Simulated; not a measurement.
# Single-point calculation, with input and output: NbN

- system: NbN (2 atoms in the cell)
- method: DFT, PBE, plane waves, PAW, no spin polarisation

The structure derives from an entry of the Crystallography Open Database.

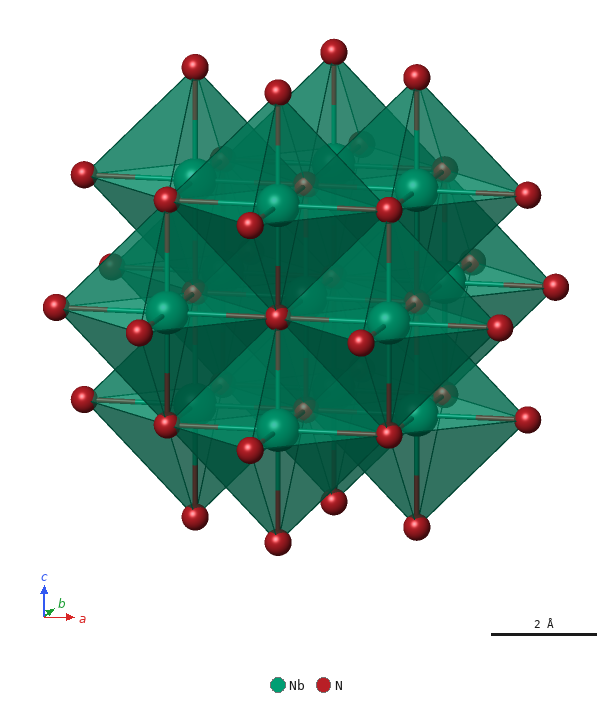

**Figure 1.** The structure as given in the input (polyhedral view of the cell 4 times as large as that of the calculation, set on its symmetry axes, seen slightly off an axis; polyhedra are completed across the faces of the cell).

Summary:

- outcome: converged
- space group (tolerance 0.01 Å): Fm-3m (225)
- electrons treated: 18
- free energy: −4936.3965 eV
- Fermi energy: 20.676 eV
- gap on the k-point mesh: none (metallic)
- pressure: 0.01 GPa
- largest force (length of the vector): under 0.001 eV/Å
- hardware: 1 thread of AMD EPYC (Zen 3), 189 GiB of memory available, shared host
- wall time: 35 s
- peak memory: 0.31 GiB

These settings are looser than, or depart from, a standard set-up, so the numbers are not reference values for this system. Results for this metal are sensitive to the k-point mesh. The program warns: the cutoff is below the recommended one.

Input:
```yaml
crystal:
  lattice:
    - [0.0, 2.1952021113, 2.1952021113]
    - [2.1952021113, 0.0, 2.1952021113]
    - [2.1952021113, 2.1952021113, 0.0]
  atoms:
    - { symbol: Nb, position: [0.5, 0.5, 0.5] }
    - { symbol: "N", position: [0.0, 0.0, 0.0] }
basis:
  ecutwfc: 240.0
kpoints:
  mp_grid: { grid: [16, 16, 16] }
  band_path:
    path:
      - [[0.0, 0.0, 0.0], [0.5, 0.0, 0.5], [0.625, 0.25, 0.625]]
      - [[0.375, 0.375, 0.75], [0.0, 0.0, 0.0], [0.5, 0.5, 0.5], [0.5, 0.25, 0.75], [0.5, 0.0, 0.5]]
    npoints: 14
hamiltonian:
  xc: pbe
scf:
  occupations: { method: fermi_dirac, width: 0.15 }
  n_extra_bands: 6
output:
  forces: true
  stress: true
  eigenvalues: true
  populations: true
  dos: { projected: true, de: 0.02, nscf_kmesh: { grid: [24, 24, 24] } }
  bader: true
  write_density: true
  write_potential: true
  elf: true
  volumetric_format: npy
```

Run as:
```bash
dft run input.yaml --threads 1 --pin off --max-ram 2560MiB --backend cpu --events-out ev --progress --plain --runs-dir out
```

Log:
```
Warning: basis.ecutwfc = 240 eV is below the records' recommended 420 eV, and the density's cutoff is lower with it unless basis.ecutrho_ratio is high enough to keep the records' density cutoff: compare with a run at a higher cutoff
scf.n_extra_bands = 6 over 9 filled bands (N_el = 18.0): the run solves 15 bands
Engine: dft, x86_64-unknown-linux-gnu
Pseudopotentials: kind: paw
Pseudopotential: Nb, paw, valence charge 13, recommended cutoff 420 eV (normal), Nb.paw
Pseudopotential: N, paw, valence charge 5, recommended cutoff 420 eV (normal), N.paw
Functional definition: PBE
  parameter kappa = 0.804
  parameter beta = 0.06672455060314922
  exchange = pbe_x(kappa = kappa, mu = beta*pi^2/3)
  correlation = pbe_c(beta = beta)
Crystal: 2 atoms, lattice volume = 21.157 Å³
Basis set: ecut = 240 eV, 169 PW (Γ), exchange–correlation on 32×32×32 points (8 copies of the dense FFT grid, shifted against one another)
Bands: 15, of which v1, the nominal top of the filled ones, is band 9 counted from 1 (8 counted from 0)
Symmetry: 48 space group operations
Space group: Fm-3m (ITA 225), of the structure as read, at distance tolerance 2.8e-5 Å
k-points: 145 of 4096
Non-local potential: Nb, projectors of the file, l = 0: 3, l = 1: 2, l = 2: 2, l = 3: 1
Non-local potential: N, projectors of the file, l = 0: 2, l = 1: 2, l = 2: 1
PAW form: soft (Blöchl's): semilocal exchange-correlation on the pseudo side does not see the compensation charge
PAW one-centre angular grid: Nb, 590 points (default); XC on 64 Gauss nodes
PAW one-centre angular grid: N, 110 points (default); XC on 64 Gauss nodes
Initial density: superposition of atomic densities (neutral atoms: chi_scale 0, normalization atom), corrected by the library's trained network
Initial wavefunctions: pseudopotential atomic-orbital guess
Functional: x = pbe(κ = 0.804, μ = 0.2195149727645171), c = pbe(β = 0.06672455060314922)
SCF iter   1: F=—  HF=-4936.427082 eV  |F-HF|=—  |Δ(HF+E_count)|=         —  Δρ=4.08e-2  dr2=1.48e-1  ethr=1.77e-3  ⟨swp⟩=5.0  Hψ=10476  notcnv=0
preconditioner: auto → none  [metal: Δε(μ)=0.001 eV  Ē_g=12.633 eV  σ=0.150 eV  W_gap=0.00  n_scr=8 (ndim 8)  ℏωp=25.5 eV  f_vac=0.000  D(μ)=0.97/eV (n_scr^D=14)  sad-step TF]
SCF iter   2: F=—  HF=-4936.403926 eV  |F-HF|=—  |Δ(HF+E_count)|=   2.32e-2  Δρ=2.15e-2  dr2=4.23e-2  ethr=8.21e-4  ⟨swp⟩=1.0  Hψ=3335  notcnv=0
SCF iter   3: F=—  HF=-4936.396566 eV  |F-HF|=—  |Δ(HF+E_count)|=   7.36e-3  Δρ=1.04e-3  dr2=1.35e-4  ethr=2.35e-4  ⟨swp⟩=2.1  Hψ=2917  notcnv=0
SCF iter   4: F=—  HF=-4936.396602 eV  |F-HF|=—  |Δ(HF+E_count)|=   3.65e-5  Δρ=1.32e-4  dr2=2.36e-6  ethr=7.51e-7  ⟨swp⟩=2.4  Hψ=3416  notcnv=0
SCF iter   5: F=—  HF=-4936.396532 eV  |F-HF|=—  |Δ(HF+E_count)|=   6.98e-5  Δρ=2.04e-5  dr2=1.92e-8  ethr=1.31e-8  ⟨swp⟩=2.0  Hψ=3438  notcnv=0
SCF iter   6: F=-4936.396532 eV  HF=-4936.396532 eV  |F-HF|=1.31e-10  |Δ(HF+E_count)|=   1.55e-8  Δρ=2.24e-6  dr2=4.53e-10  ethr=1.07e-10  ⟨swp⟩=5.2  Hψ=10019  notcnv=0
SCF 1 converged in 6 iterations: F = -4936.396532 eV  dr2 = 4.53e-10
  greatest PAW one-centre occupation: 1.009 electrons in one spin orbital (limit 2), on the Nb atom at site 0 (counted from 0), in its partial waves of l = 1
```

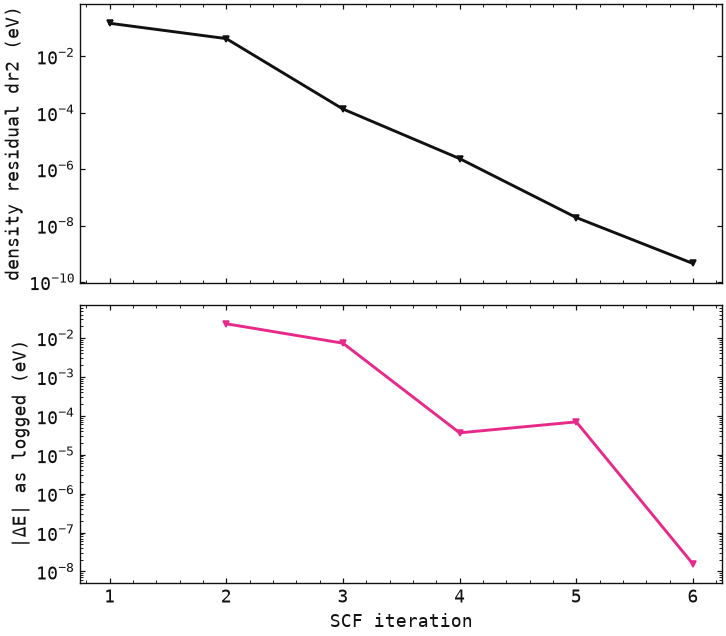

**Figure 2.** Convergence of the self-consistent field: density residual dr2 and size of the energy change against the SCF iteration. The residual falls at every step.

```
NSCF: frozen V_eff on 86 k-points
NSCF: frozen V_eff on 413 k-points
SCF converged after 6 iterations
Free energy (F): -4936.396532 eV
Harris-Foulkes:  -4936.396532 eV  (|F-HF|=1.31e-10)
Internal energy: -4936.325612 eV  (E = F + TS)
E sigma→0 (E₀):  -4936.361072 eV
Entropy (-TS):   -0.070920 eV (-35.460 meV/atom)
Fermi energy:    20.675816 eV
--- Per-component energies (eV) ---
  E_band       = -9.968253
  E_kinetic    = 532.277649
  E_local      = -714.773067  (includes V_loc(G=0)·N_el)
  E_nonlocal   = 157.705188
  E_hartree    = 215.755818
  E_xc         = -238.717755
  E_vxc        = -293.586451  (∫ρ·V_xc dr)
  E_paw        = -3197.627220  (= ΣΔE_a)
  E_vpaw       = -123.104527  (= ΣTr[D̂ρ^β])
  E_aug_tail   = 0.001162  (compensation charges beyond the density's cutoff)
  E_ewald      = -1690.947387
  E_smearing   = -0.070920  (= −TS)
  E_closure    = 0.000000  (closes the sum)
  Σ components = -4936.396532   (vs F -4936.396532, Δ=0.00e0)
--- Forces (eV/Å), atoms counted from 1 ---
  atom   1  Nb     0.00000000    -0.00000000     0.00000000
  atom   2  N     -0.00000000     0.00000000     0.00000000
  max |Σ_I F_I| component: 3.66e-29 eV/Å
--- Stress (GPa, compression-positive) ---
        0.010089      -0.000000      -0.000000
        0.000000       0.010089       0.000000
        0.000000       0.000000       0.010089
  P = ⅓ Tr σ = 0.0101 GPa (0.101 kbar)
--- Band table (eV; the first three rows and the last of 145) ---
  k-point 0: bands = ["-35.9125", "-11.4941", "-11.4941", "-11.4941", "2.8257", "17.4355", "17.4355", "17.4355", "18.6772", "18.6772", "18.6772", "20.5359", "20.5359", "23.7471", "30.0917"]
  k-point 1: bands = ["-35.9074", "-11.5355", "-11.4967", "-11.4967", "2.9106", "16.9352", "17.0565", "17.0565", "18.8314", "18.8314", "18.9535", "20.9537", "20.9537", "23.9997", "30.3502"]
  k-point 2: bands = ["-35.8933", "-11.6628", "-11.5074", "-11.5074", "3.1543", "15.9465", "16.3108", "16.3108", "19.1488", "19.1488", "19.3197", "21.9203", "21.9203", "24.6448", "31.0564"]
  k-point 144: bands = ["-35.7336", "-12.0887", "-12.0887", "-11.8622", "4.1364", "14.0793", "14.6961", "14.6961", "20.5665", "20.5665", "23.5177", "24.0769", "25.2560", "32.5715", "32.7631"]
--- Löwdin populations: 2 sites ---
  site symbol       q [e]
     0     Nb     12.3087
     1      N      5.6328
  spilling = 0.003251 (of n_electrons = 18.000000)
--- Bader charges: 2 sites ---
  site symbol  charge [e]  shift [e]
     0     Nb      1.7311     0.0005
     1      N     -1.7311     0.0005
  estimated error of the sums over rays = 6.6e-4 e
```

File bader_charges.tsv:
```
# site	symbol	x_ang	y_ang	z_ang	partial_charge_e	electrons	volume_ang3	relative_density_drop	shared_charge_e	partial_wave_shift_e
# quadrature_error_electrons = 6.6e-4
0	Nb	2.1952	2.1952	2.1952	1.73114	39.26886	10.91	-	1.73114	0.00055
1	N	0.0000	0.0000	0.0000	-1.73114	8.73114	10.25	-	-1.73114	0.00055
```
